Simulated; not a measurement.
## Charge state 0 of Cs_Mg in MgO (Fm-3m)

How does the lattice of MgO (Fm-3m) respond to Cs_Mg at charge 0, and which states lie at the filling edge? The model is a cell of 54 host atoms with 1 Mg taken out and 1 Cs put in.

Main program and level: unnamed code; plane-wave PAW DFT, r2SCAN; relaxation and single points of a defect supercell.

## (1) Starting point

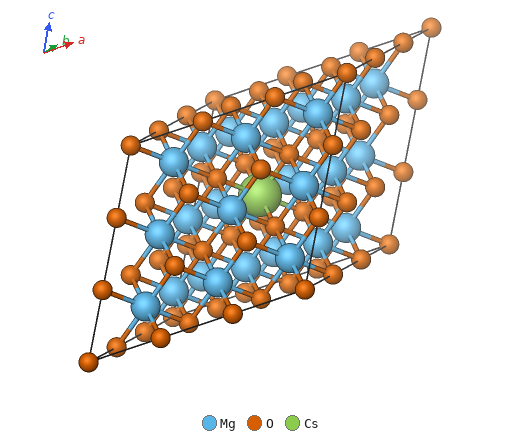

The starting structure, seen slightly off an axis (magnesium blue, oxygen orange, caesium green). Bonds to atoms that aren't drawn are left out. Some periodic images of atoms are drawn too.

The cell holds 54 atoms: 26 Mg, 27 O and 1 Cs. Cell: a = 8.925 Å, b = 8.925 Å, c = 8.925 Å, α = 60.0°, β = 60.0°, γ = 60.0°. It derives from MgO (space group Fm-3m). Nearest the centre at fractional (0.667, 0.667, 0.333): Cs51 at 0.00 Å, O28 at 2.10 Å, O44 at 2.10 Å, O32 at 2.10 Å, O34 at 2.10 Å, O46 at 2.10 Å, O50 at 2.10 Å, Mg9 at 2.98 Å.

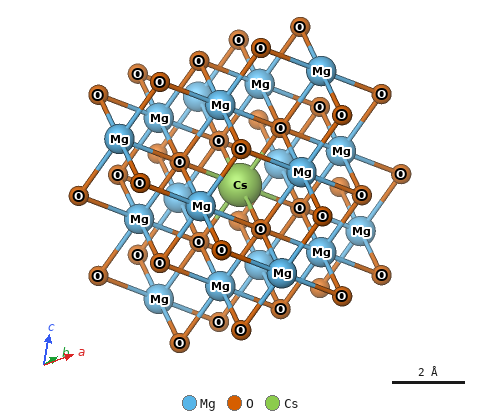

The atoms within 5 Å of the centre.

Coordinates:

```xyz
54
Lattice="0.0000 6.3112 6.3112 6.3112 0.0000 6.3112 6.3112 6.3112 0.0000" Properties=species:S:1:pos:R:3 pbc="T T T"
Mg    0.0000    0.0000    0.0000
O     2.1037    2.1037    2.1037
Mg    2.1037    2.1037    0.0000
O     4.2075    4.2075    2.1037
Mg    4.2075    4.2075    0.0000
O     6.3112    6.3112    2.1037
Mg    2.1037    0.0000    2.1037
O     4.2075    2.1037    4.2075
Mg    4.2075    2.1037    2.1037
O     6.3112    4.2075    4.2075
Mg    6.3112    4.2075    2.1037
O     8.4150    6.3112    4.2075
Mg    4.2075    0.0000    4.2075
O     6.3112    2.1037    6.3112
Mg    6.3112    2.1037    4.2075
O     8.4150    4.2075    6.3112
Mg    8.4150    4.2075    4.2075
O    10.5187    6.3112    6.3112
Mg    0.0000    2.1037    2.1037
O     2.1037    4.2075    4.2075
Mg    2.1037    4.2075    2.1037
O     4.2075    6.3112    4.2075
Mg    4.2075    6.3112    2.1037
O     6.3112    8.4150    4.2075
Mg    2.1037    2.1037    4.2075
O     4.2075    4.2075    6.3112
Mg    4.2075    4.2075    4.2075
O     6.3112    6.3112    6.3112
Mg    6.3112    6.3112    4.2075
O     8.4150    8.4150    6.3112
Mg    4.2075    2.1037    6.3112
O     6.3112    4.2075    8.4150
Mg    6.3112    4.2075    6.3112
O     8.4150    6.3112    8.4150
Mg    8.4150    6.3112    6.3112
O    10.5187    8.4150    8.4150
Mg    0.0000    4.2075    4.2075
O     2.1037    6.3112    6.3112
Mg    2.1037    6.3112    4.2075
O     4.2075    8.4150    6.3112
Mg    4.2075    8.4150    4.2075
O     6.3112   10.5187    6.3112
Mg    2.1037    4.2075    6.3112
O     4.2075    6.3112    8.4150
Mg    4.2075    6.3112    6.3112
O     6.3112    8.4150    8.4150
Mg    6.3112    8.4150    6.3112
O     8.4150   10.5187    8.4150
Mg    4.2075    4.2075    8.4150
O     6.3112    6.3112   10.5187
Cs    6.3112    6.3112    8.4150
O     8.4150    8.4150   10.5187
Mg    8.4150    8.4150    8.4150
O    10.5187   10.5187   10.5187
```

Known beforehand: the electronic dielectric constant, 3.24, and the static one, 10.37, from a response run on this crystal (DFPT, PBEsol) at that run's own cell.

The cell's shortest repeat is 8.9 Å.

The total moment is held at 1 μB.

## (2) Geometry, r2SCAN

Random displacements of about 0.05 Å break the site symmetry at the start, so that the relaxation can reach a distorted minimum if there is one. Forces are taken at one point at (¼, ¼, ¼). The electron count is odd, so at least one spin is unpaired; this run locks the moment at 1 μB.

File q0_M1.relax/input.yaml:

```yaml
crystal:
  lattice:
    - [0.0, 2.10374764, 2.10374764]
    - [2.10374764, 0.0, 2.10374764]
    - [2.10374764, 2.10374764, 0.0]
  atoms:
    - { symbol: Mg, position: [0.0, 0.0, 0.0] }
    - { symbol: O, position: [0.5, 0.5, 0.5] }
  supercell: [3, 3, 3]
  defects: [{ substitution: { at: 50, symbol: Cs } }]
basis:
  ecutwfc: 500
  xc_grid: 2
hamiltonian:
  xc: r2scan
  pseudopotentials: { kind: paw, paw: { folder: soft_1 } }
kpoints:
  mp_grid: { grid: [1, 1, 1], shift: [0.25, 0.25, 0.25] }
magnetization:
  spin_polarized: true
  initial_magnetization: 1
  spin_locking: { lock_magnetization: hard }
scf:
  occupations: { method: fixed }
  max_iter: 80
output:
  forces: true
  charged_corrections: { epsilon: 3.24, static_epsilon: 10.37 }
relax:
  f_tol: 0.02
  max_steps: 80
  random_displacement: { amplitude: 0.05, seed: 3717 }
checkpoint:
  write: "../q0_M1.relax.run"
  compress: false
  write_wavefunctions: true
  write_every: 100000
```

Command:

```
dft run input.yaml --threads 4 --pin off --max-ram 7536MiB --backend cpu --events-out ev --progress --plain --runs-dir out
```

Numbers of over 12 decimals in the logs are rounded to 6 here.

Log:

```text
[... repeated set-up lines and file paths are left out, and long positions are rounded to six places ...]
Warning: This run holds its total moment fixed (magnetization.spin_locking.lock_magnetization: hard) and mixes its density by anderson or broyden (scf.mixing.algorithm, typed or taken by auto). [...]
Engine: dft, aarch64-unknown-linux-gnu
Pseudopotentials: kind: paw
Pseudopotential: Mg, paw, valence charge 10, recommended cutoff 500 eV (meta_gga), soft_1/Mg.paw
Pseudopotential: O, paw, valence charge 6, recommended cutoff 500 eV (meta_gga), soft_1/O.paw
Pseudopotential: Cs, paw, valence charge 9, recommended cutoff 500 eV (meta_gga), soft_1/Cs.paw
Functional definition: r2SCAN
  parameter k0 = 0.174
  parameter k1 = 0.065
  parameter a1 = 4.9479
  exchange = r2scan_x(k0 = k0, k1 = k1, a1 = a1)
  correlation = r2scan_c
Crystal: 54 atoms, lattice volume = 502.776 Å³
Basis set: ecut = 500 eV, 12675 PW (Γ), exchange–correlation on 144×144×144 points (8 copies of the dense FFT grid, shifted against one another)
Bands: 270, of which v1, the nominal top of the filled ones, is band 216 counted from 1 (215 counted from 0)
Symmetry: 1 space group operations
k-points: 1
Non-local potential: Mg, projectors of the file, l = 0: 3, l = 1: 2, l = 2: 1
Non-local potential: O, projectors of the file, l = 0: 2, l = 1: 2, l = 2: 1
Non-local potential: Cs, projectors of the file, l = 0: 3, l = 1: 2, l = 2: 2, l = 3: 2
PAW form: soft (Blöchl's): semilocal exchange-correlation on the pseudo side does not see the compensation charge
PAW frozen core: Mg, regenerated for the run's functional (the file was generated under x = pbe(κ = 0.804, μ = 0.219515), c = pbe(β = 0.066725))
PAW frozen core: O, regenerated for the run's functional (the file was generated under x = pbe(κ = 0.804, μ = 0.219515), c = pbe(β = 0.066725))
PAW frozen core: Cs, regenerated for the run's functional (the file was generated under x = pbe(κ = 0.804, μ = 0.219515), c = pbe(β = 0.066725))
PAW one-centre angular grid: Mg, 302 points (default); XC on 224 Gauss nodes
PAW one-centre angular grid: O, 302 points (default); XC on 160 Gauss nodes
PAW one-centre angular grid: Cs, 302 points (default); XC on 160 Gauss nodes
Initial density: superposition of atomic densities (chi_scale 0.1, normalization cell, long waves kept (reshape's long-wave potential 0.03 eV rms))
Starting moments: Σ|m| = 1 μB on 54 of 54 sites
Initial wavefunctions: pseudopotential atomic-orbital guess
Functional: x = r2scan, c = r2scan; τ floored in thin density (d = 2e-4 eV/Å³)
SCF iter   1: F=—  HF=-71183.438580 eV  |F-HF|=—  |Δ(HF+E_count)|=         —  Δρ=4.14e-2 (↑3.94e-2 ↓4.14e-2)  dr2=1.98e1  dr2_τ=5.75e-1  dr2_m=2.01e-1  M=1.000 μB ∫|m|=1.065 μB  β_m=1.20  ethr=3.10e-3  ⟨swp⟩=6.0  Hψ=1560  notcnv=0  defer=104
preconditioner: auto → Resta (q_TF=auto, 2.659 Å⁻¹)  ε∞=3.1  [insulator: Δε(μ)=0.240 eV  Ē_g=16.974 eV  n_scr=168 (ndim 8)  ℏωp=24.6 eV  f_vac=0.000  ε∞_Penn≈3.1]
spin=Collinear: Resta preconditioning applied to the charge; magnetization (m = ρ↑ − ρ↓) channel mixes plain (no charge-response kernel on spin).
SCF iter   2: F=—  HF=-71189.009843 eV  |F-HF|=—  |Δ(HF+E_count)|=    5.57e0  Δρ=2.79e-2 (↑2.79e-2 ↓2.75e-2)  dr2=9.94e0  dr2_τ=8.35e-2  dr2_m=3.02e-3  M=1.000 μB ∫|m|=1.171 μB  β_m=1.20  ethr=3.10e-3  ⟨swp⟩=2.0  Hψ=777  notcnv=0  defer=101  κ⁻¹=1.0e0(r=1)
SCF iter   3: F=—  HF=-71192.514622 eV  |F-HF|=—  |Δ(HF+E_count)|=    3.50e0  Δρ=1.07e-2 (↑1.00e-2 ↓1.07e-2)  dr2=1.40e0  dr2_τ=2.47e-2  dr2_m=6.64e-3  M=1.000 μB ∫|m|=1.194 μB  β_m=1.20  ethr=2.31e-3  ⟨swp⟩=2.5  Hψ=896  notcnv=0  defer=105  κ⁻¹=1.1e-1(r=2)
SCF iter   4: F=—  HF=-71193.578520 eV  |F-HF|=—  |Δ(HF+E_count)|=    1.06e0  Δρ=4.70e-3 (↑4.70e-3 ↓4.62e-3)  dr2=2.19e-1  dr2_τ=4.86e-3  dr2_m=1.49e-3  M=1.000 μB ∫|m|=1.178 μB  β_m=1.20  ethr=3.24e-4  ⟨swp⟩=2.5  Hψ=965  notcnv=0  defer=105  κ⁻¹=1.5e-2(r=3)
SCF iter   5: F=—  HF=-71193.702897 eV  |F-HF|=—  |Δ(HF+E_count)|=   1.24e-1  Δρ=2.08e-3 (↑2.08e-3 ↓1.93e-3)  dr2=3.87e-2  dr2_τ=6.83e-4  dr2_m=1.05e-3  M=1.000 μB ∫|m|=1.167 μB  β_m=1.20  ethr=5.09e-5  ⟨swp⟩=2.0  Hψ=643  notcnv=0  defer=105  κ⁻¹=3.3e-3(r=4)
SCF iter   6: F=—  HF=-71193.722517 eV  |F-HF|=—  |Δ(HF+E_count)|=   1.96e-2  Δρ=9.54e-4 (↑8.55e-4 ↓9.54e-4)  dr2=8.41e-3  dr2_τ=1.51e-4  dr2_m=9.92e-5  M=1.000 μB ∫|m|=1.171 μB  β_m=1.20  ethr=8.99e-6  ⟨swp⟩=2.5  Hψ=859  notcnv=0  defer=105  κ⁻¹=9.0e-4(r=5)
SCF iter   7: F=—  HF=-71193.729735 eV  |F-HF|=—  |Δ(HF+E_count)|=   7.22e-3  Δρ=3.40e-4 (↑3.10e-4 ↓3.40e-4)  dr2=8.68e-4  dr2_τ=2.70e-5  dr2_m=3.47e-5  M=1.000 μB ∫|m|=1.173 μB  β_m=1.20  ethr=1.95e-6  ⟨swp⟩=3.0  Hψ=975  notcnv=0  defer=105  κ⁻¹=5.8e-5(r=6)
SCF iter   8: F=—  HF=-71193.731109 eV  |F-HF|=—  |Δ(HF+E_count)|=   1.37e-3  Δρ=2.25e-4 (↑2.06e-4 ↓2.25e-4)  dr2=4.40e-4  dr2_τ=1.17e-5  dr2_m=4.62e-6  M=1.000 μB ∫|m|=1.171 μB  β_m=1.20  ethr=2.01e-7  ⟨swp⟩=2.0  Hψ=670  notcnv=0  defer=105  κ⁻¹=1.4e-5(r=7)
SCF iter   9: F=—  HF=-71193.731866 eV  |F-HF|=—  |Δ(HF+E_count)|=   7.57e-4  Δρ=9.82e-5 (↑8.77e-5 ↓9.82e-5)  dr2=5.95e-5  dr2_τ=2.88e-6  dr2_m=1.39e-5  M=1.000 μB ∫|m|=1.171 μB  β_m=1.20  ethr=1.02e-7  ⟨swp⟩=2.0  Hψ=878  notcnv=0  defer=105  κ⁻¹=6.0e-6(r=8)
SCF iter  10: F=—  HF=-71193.731934 eV  |F-HF|=—  |Δ(HF+E_count)|=   6.79e-5  Δρ=8.93e-5 (↑4.65e-5 ↓8.93e-5)  dr2=4.82e-5  dr2_τ=1.35e-6  dr2_m=7.39e-6  M=1.000 μB ∫|m|=1.171 μB  β_m=1.20  ethr=1.38e-8  ⟨swp⟩=2.0  Hψ=670  notcnv=0  defer=105  κ⁻¹=2.2e-6(r=8)
SCF iter  11: F=—  HF=-71193.731951 eV  |F-HF|=—  |Δ(HF+E_count)|=   1.76e-5  Δρ=3.73e-5 (↑2.77e-5 ↓3.73e-5)  dr2=1.15e-5  dr2_τ=2.46e-7  dr2_m=6.44e-7  M=1.000 μB ∫|m|=1.171 μB  β_m=1.20  ethr=1.12e-8  ⟨swp⟩=2.0  Hψ=670  notcnv=0  defer=105  κ⁻¹=8.0e-6(r=8)
SCF iter  12: F=—  HF=-71193.731961 eV  |F-HF|=—  |Δ(HF+E_count)|=   9.58e-6  Δρ=2.34e-5 (↑1.61e-5 ↓2.34e-5)  dr2=4.71e-6  dr2_τ=5.36e-8  dr2_m=1.36e-7  M=1.000 μB ∫|m|=1.171 μB  β_m=1.20  ethr=2.32e-9  ⟨swp⟩=4.0  Hψ=1206  notcnv=0  κ⁻¹=6.7e-6(r=8)
SCF iter  13: F=-71193.731963 eV  HF=-71193.731962 eV  |F-HF|=3.89e-7  |Δ(HF+E_count)|=   1.32e-6  Δρ=1.42e-5 (↑1.31e-5 ↓1.42e-5)  dr2=2.21e-6  dr2_τ=2.89e-8  dr2_m=2.41e-8  M=1.000 μB ∫|m|=1.171 μB  ethr=1.09e-9  ⟨swp⟩=3.0  Hψ=1202  notcnv=0
SCF 1 converged in 13 iterations: F = -71193.731963 eV  dr2 = 2.21e-6
  greatest PAW one-centre occupation: 1.000 electrons in one spin orbital (limit 2), on the Mg atom at site 18 (counted from 0), in its partial waves of l = 0
[...]
SCF iter   2: F=—  HF=-71200.608724 eV  |F-HF|=—  |Δ(HF+E_count)|=   6.03e-4  Δρ=4.80e-4 (↑4.26e-4 ↓4.80e-4)  dr2=2.71e-3  dr2_τ=3.83e-5  dr2_m=1.82e-5  M=1.000 μB ∫|m|=1.170 μB  β_m=1.20  ethr=1.19e-6  ⟨swp⟩=2.0  Hψ=803  notcnv=0  defer=105  κ⁻¹=1.0e0(r=1)
SCF iter   3: F=—  HF=-71200.608714 eV  |F-HF|=—  |Δ(HF+E_count)|=   1.04e-5  Δρ=2.86e-4 (↑2.86e-4 ↓2.68e-4)  dr2=8.58e-4  dr2_τ=1.67e-5  dr2_m=7.26e-6  M=1.000 μB ∫|m|=1.170 μB  β_m=1.20  ethr=6.28e-7  ⟨swp⟩=2.0  Hψ=637  notcnv=0  defer=105  κ⁻¹=7.0e-2(r=2)
SCF iter   4: F=—  HF=-71200.608915 eV  |F-HF|=—  |Δ(HF+E_count)|=   2.01e-4  Δρ=1.41e-4 (↑1.37e-4 ↓1.41e-4)  dr2=2.02e-4  dr2_τ=4.13e-6  dr2_m=4.22e-6  M=1.000 μB ∫|m|=1.170 μB  β_m=1.20  ethr=1.99e-7  ⟨swp⟩=2.0  Hψ=666  notcnv=0  defer=98  κ⁻¹=6.6e-3(r=3)
SCF iter   5: F=—  HF=-71200.608972 eV  |F-HF|=—  |Δ(HF+E_count)|=   5.70e-5  Δρ=5.47e-5 (↑5.37e-5 ↓5.47e-5)  dr2=3.04e-5  dr2_τ=8.19e-7  dr2_m=2.00e-6  M=1.000 μB ∫|m|=1.170 μB  β_m=1.20  ethr=4.69e-8  ⟨swp⟩=2.0  Hψ=765  notcnv=0  defer=98  κ⁻¹=1.2e-3(r=4)
SCF iter   6: F=—  HF=-71200.609557 eV  |F-HF|=—  |Δ(HF+E_count)|=   5.86e-4  Δρ=2.50e-5 (↑2.50e-5 ↓2.43e-5)  dr2=7.19e-6  dr2_τ=1.21e-7  dr2_m=1.50e-7  M=1.000 μB ∫|m|=1.170 μB  β_m=1.20  ethr=7.04e-9  ⟨swp⟩=2.0  Hψ=867  notcnv=0  defer=98  κ⁻¹=5.3e-4(r=5)
SCF iter   7: F=—  HF=-71200.609561 eV  |F-HF|=—  |Δ(HF+E_count)|=   3.15e-6  Δρ=1.47e-5 (↑1.30e-5 ↓1.47e-5)  dr2=1.97e-6  dr2_τ=4.25e-8  dr2_m=1.01e-7  M=1.000 μB ∫|m|=1.170 μB  β_m=1.20  ethr=1.67e-9  ⟨swp⟩=2.0  Hψ=769  notcnv=0  defer=98  κ⁻¹=9.1e-5(r=6)
SCF iter   8: F=—  HF=-71200.609561 eV  |F-HF|=—  |Δ(HF+E_count)|=   6.01e-7  Δρ=7.05e-6 (↑6.11e-6 ↓7.05e-6)  dr2=4.61e-7  dr2_τ=1.01e-8  dr2_m=7.99e-9  M=1.000 μB ∫|m|=1.170 μB  β_m=1.20  ethr=4.56e-10  ⟨swp⟩=2.0  Hψ=665  notcnv=0  defer=98  κ⁻¹=2.9e-5(r=7)
SCF iter   9: F=—  HF=-71200.609561 eV  |F-HF|=—  |Δ(HF+E_count)|=   2.05e-7  Δρ=3.01e-6 (↑2.97e-6 ↓3.01e-6)  dr2=9.52e-8  dr2_τ=2.19e-9  dr2_m=2.91e-9  M=1.000 μB ∫|m|=1.170 μB  β_m=1.20  ethr=2.32e-11  ⟨swp⟩=2.0  Hψ=1642  notcnv=0  κ⁻¹=4.2e-6(r=8)
SCF iter  10: F=-71200.609561 eV  HF=-71200.609561 eV  |F-HF|=2.03e-8  |Δ(HF+E_count)|=   3.83e-8  Δρ=1.68e-6 (↑1.64e-6 ↓1.68e-6)  dr2=2.48e-8  dr2_τ=6.76e-10  dr2_m=9.17e-10  M=1.000 μB ∫|m|=1.170 μB  ethr=2.21e-11  ⟨swp⟩=3.0  Hψ=1304  notcnv=0
SCF 13 converged in 10 iterations: F = -71200.609561 eV  dr2 = 2.48e-8
relax step  13: F+E_penalty+E_count = -71200.60956139 eV  Δ(F+E_penalty+E_count) = -4.117e-4 eV  max|allowed force component| = 1.985e-2 eV/Å  Δτ_max = 0.0068 Å  (10 SCF iters, accepted)
NSCF: frozen V_eff on 1 k-points
the band table was solved once a step of the walk had ended and its energy, with any forces and stress, was formed, with the checks that follow a solve (2244 applications of the Hamiltonian). They found nothing against the state; [...]
iter 1 solved again at ethr=5.76e-12 eV; its pass at ethr=3.10e-3 eV (dr2=2.48e-8 eV) is discarded
SCF iter   1: F=—  HF=-71200.609561 eV  |F-HF|=—  |Δ(HF+E_count)|=         —  Δρ=1.67e-6 (↑1.64e-6 ↓1.67e-6)  dr2=2.48e-8  dr2_τ=6.75e-10  dr2_m=9.16e-10  M=1.000 μB ∫|m|=1.170 μB  β_m=1.20  ethr=5.76e-12  ⟨swp⟩=1.0  Hψ=1502  notcnv=0
SCF iter   2: F=-71200.609561 eV  HF=-71200.609561 eV  |F-HF|=1.18e-8  |Δ(HF+E_count)|=   1.13e-8  Δρ=1.18e-6 (↑1.18e-6 ↓1.15e-6)  dr2=1.34e-8  dr2_τ=3.22e-10  dr2_m=9.56e-11  M=1.000 μB ∫|m|=1.170 μB  ethr=5.75e-12  ⟨swp⟩=2.5  Hψ=1009  notcnv=0
SCF 14 converged in 2 iterations: F = -71200.609561 eV  dr2 = 1.34e-8
NSCF: frozen V_eff on 1 k-points
the band table was solved once a step of the walk had ended and its energy, with any forces and stress, was formed, with the checks that follow a solve (1581 applications of the Hamiltonian). They found nothing against the state; [...]
SCF converged after 2 iterations
Stability not checked: this state was not tested for a lower state beside it, because the mixer in use, unlike msr1, does not test its closes by its own steps (another_mixer; see scf.mixing.algorithm and scf.lower_state_search)
Magnetization: 1.0000 μB (216.0000 up, 215.0000 down)
Absolute magnetization: 1.1655 μB (∫|ρ↑−ρ↓|, with the PAW one-centre terms)
Spin contamination: 0.0045 ħ² per cell (⟨S²⟩ above its minimum at these occupations)
Per-site moments (μB) at R_I (Å): [(0.00495869, 0.802369), (0.000171207, 0.857461), (-4.399805389055174e-5, 0.864465), [... 51 left out ...]
Free energy (F): -71200.609561 eV
Harris-Foulkes:  -71200.609561 eV  (|F-HF|=1.18e-8)
Internal energy: -71200.609561 eV  (E = F + TS)
E sigma→0 (E₀):  -71200.609561 eV
Fermi energy:    9.354696 (↑ 9.268875, ↓ 9.354696) eV
--- Per-component energies (eV) ---
  E_band       = -7914.089832
  E_kinetic    = 6711.870628
  E_local      = -44615.112648  (includes V_loc(G=0)·N_el)
  E_nonlocal   = 6491.759834
  E_hartree    = 14971.240768
  E_xc         = -2818.611967
  E_vxc        = -3967.055644  (∫ρ·V_xc dr)
  E_paw        = -17450.449991  (= ΣΔE_a)
  E_vpaw       = -2727.506258  (= ΣTr[D̂ρ^β])
  E_aug_tail   = 0.007278  (compensation charges beyond the density's cutoff)
  E_vtau       = 249.464999  (kinetic-family band-sum trace: ∫τ·v_τ [+ j·A + Jᵃ·Aᵃ] dr)
  E_ewald      = -34489.819525
  E_core_change = -1.493940  (= ΣΔE_core)
  E_smearing   = -0.000000  (= −TS)
  E_closure    = 0.000000  (closes the sum)
  Σ components = -71200.609561   (vs F -71200.609561, Δ=0.00e0)
--- Forces (eV/Å), atoms counted from 1 ---
  atom   1  Mg     0.00087317     0.00254541     0.00895573
  atom   2  O      0.00283257    -0.00141461    -0.00116289
  [... 25 atoms left out ...]
  atom  28  O     -0.00767388    -0.00151446     0.01734441
  [... 3 atoms left out ...]
  atom  32  O     -0.00360227     0.01021268    -0.00201259
  [... 1 atom left out ...]
  atom  34  O      0.01975879    -0.00062259    -0.00498604
  atom  35  Mg     0.00769977     0.00039460    -0.00685614
  [... 8 atoms left out ...]
  atom  44  O      0.00814109    -0.00118510    -0.00116834
  [... 1 atom left out ...]
  atom  46  O     -0.00456915    -0.00798033    -0.00210331
  atom  47  Mg    -0.00141901     0.00593702     0.00049250
  [... 2 atoms left out ...]
  atom  50  O     -0.00284907    -0.00193976    -0.00017881
  atom  51  Cs    -0.01812830    -0.00013141     0.00069279
  [... 1 atom left out ...]
  atom  53  Mg     0.00027146     0.00689373    -0.00107272
  [... 1 atom left out ...]
  max |Σ_I F_I| component: 1.08e-2 eV/Å
--- Band table (eV) ---
  k-point 0 ↑: bands = ["-66.9419", "-66.9404", "-66.9335", "-66.9321", [... 262 left out ...] "21.8640", "21.9420", "22.0945", "22.1333"]
  k-point 0 ↓: bands = ["-66.9424", "-66.9409", "-66.9340", "-66.9326", [... 262 left out ...] "21.8852", "21.9551", "22.1198", "22.1602"]
--- Relaxed structure (13 steps of the walk, 9 accepted, 0 SCFs on fresh bases) ---
  F+E_penalty+E_count = -71200.60956139 eV   max|allowed force component| = 1.985e-2 eV/Å
  atoms:
    - { symbol: Mg, position: [0.002200, 0.002007, -0.002581] }
    - { symbol: O, position: [0.166248, 0.165981, 0.166009] }
    [... 25 atoms left out ...]
    - { symbol: O, position: [0.483969, 0.484064, 0.519409] }
    [... 3 atoms left out ...]
    - { symbol: O, position: [0.476307, 0.858963, 0.140881] }
    [... 1 atom left out ...]
    - { symbol: O, position: [0.473962, 0.856046, 0.526132] }
    - { symbol: Mg, position: [0.326999, 0.671251, 0.673427] }
    [... 8 atoms left out ...]
    - { symbol: O, position: [0.859186, 0.476111, 0.140812] }
    [... 1 atom left out ...]
    - { symbol: O, position: [0.856268, 0.473723, 0.526280] }
    - { symbol: Mg, position: [0.671418, 0.326791, 0.673486] }
    [... 2 atoms left out ...]
    - { symbol: O, position: [0.848141, 0.847888, 0.148755] }
    - { symbol: Cs, position: [0.665970, 0.665754, 0.333789] }
    [... 1 atom left out ...]
    - { symbol: Mg, position: [0.665925, 0.665751, 0.672421] }
    [... 1 atom left out ...]
```

It took 6.7 min on 4 threads of Arm Neoverse V2, shared host; peak memory 2.4 GiB; 26 min of CPU time.

(Part 1 of 2 ends here.)

[Logs are printed without paths, hosts, clocks, repeated set-up lines and the standing remarks that a program may print on its own settings, such as how far it seeks lower states.]

[Hosts, paths, dates, database ids (printed as entryN), source tags and the programs' standing remarks are cut or masked in the printed files.]

[A defect's name tells the site on which it was built; relaxed atoms can leave that site.]

[For some hosts the program warned that the k-mesh of the response run may be too coarse for force constants and the static dielectric constant; such warnings are not shown here.]
